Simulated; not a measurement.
# Vibrational modes of CsCaBr₃

CsCaBr₃, cubic, space group Pm3̄m (No. 221), with a = 5.528 Å. The arrows show how the atoms move in one of the vibrations at the zone centre; half a period later all arrows turn round. Modes computed with LDA by density-functional perturbation theory on 2 × 2 × 2 wavevectors (a plane-wave cutoff of 420 eV and 4 × 4 × 4 k-points), at the computed lattice constants.

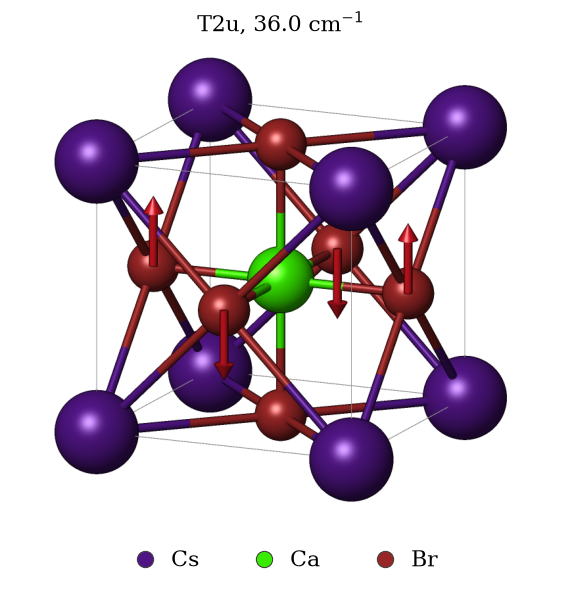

The T2u mode at 36.0 cm⁻¹ is threefold, so the motion can also point elsewhere; in it only Br atoms move. It absorbs no infrared light.

Away from the zone centre this structure has imaginary frequencies with LDA, so it isn't stable at this level.

Whether CsCaBr₃ takes this structure at room conditions isn't tested here.

Measured cost: 56 s on 4 threads of Intel Xeon Platinum 8488C (Sapphire Rapids), shared host (DFPT phonons, LDA, CsCaBr3, 5 atoms, k-mesh 4×4×4, cutoff 420 eV, q-mesh 2×2×2).
